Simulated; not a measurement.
**ZrO2 (Fm-3m): birefringence under uniaxial strain**

Cubic ZrO2 (Fm-3m) is strained along the cube axis z = [001] with x and y held fixed, and the static electronic response is computed along x and z.

The structure is cubic, space group Fm-3m (No. 225). The conventional cell has a = 5.070 Å, b = 5.070 Å, c = 5.070 Å, α = 90.00°, β = 90.00°, γ = 90.00°. Zr on site a has 8 O at 2.20 Å as nearest neighbours. Around O on site c lie 4 Zr at 2.20 Å.

Method: PBE, independent particles, k-mesh 8×8×8 with interpolation inside its cells, Gaussian parameter 0.1 eV.

Launch of the response step: `dft run input.yaml --threads 4 --pin off --max-ram 8192MiB --backend cpu --events-out ev --progress --plain --runs-dir out`. The series took 32 s in all, on 4 threads of Intel(R) Xeon(R) Platinum 8375C CPU @ 2.90GHz (Ice Lake), with other jobs on the host.

| strain along z (%) | ε∞ along x | ε∞ along z | ε_z − ε_x |
| --- | --- | --- | --- |
| -2.0 | ? | ? | ? |
| -1.0 | 5.9157 | 5.8430 | -0.0727 |
| +0.0 | 5.9019 | 5.9019 | +0.0000 |
| +1.0 | 5.8912 | 5.9664 | +0.0753 |
| +2.0 | 5.8837 | 6.0361 | +0.1524 |
| +3.0 | 5.8795 | 6.1111 | +0.2316 |

To first order the splitting is linear in the strain, ε_z − ε_x = −ε² (p₁₁ − p₁₂) · strain.

Working, on the rows shown:

| x = strain | y = ε_z − ε_x |
| --- | --- |
| -0.01 | -0.0727 |
| 0 | 0 |
| 0.01 | 0.0753 |
| 0.02 | 0.1524 |
| 0.03 | 0.2316 |

Means: x̄ = 0.01, ȳ = 0.07732. Σ(x − x̄)(y − ȳ) = 0.00761, Σ(x − x̄)² = 0.001. Slope = 0.00761 / 0.001 = 7.61; intercept = ȳ − slope · x̄ = 0.00122. The line misses the rows shown by at most 0.0022.

Question: What does the fit predict for the withheld row, and how well does it do?

Answer: At x = -0.02 the line gives y = -0.15098. The run gave -0.1448, so the extrapolation is off by 0.0062, 1.6 % of the range in the table.

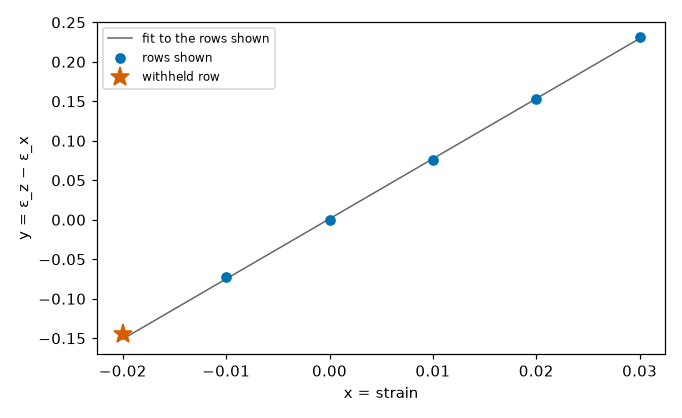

Between the rows on either side of x = 0 the slope is (0.0753 − -0.0727) / (0.01 − (-0.01)) = 7.4. So p₁₁ − p₁₂ = −7.40 / 5.90² = -0.212, and 1 % of strain gives n_z − n_x = +0.0152. These are long-wavelength values at fixed fractional positions; over small gaps they hang strongly on the gap. The cell comes from an older database entry, whose edges can be off by a per cent or so. Excitons are left out and so are local fields; PBE gaps are as a rule too small. Spin-orbit coupling is left out.
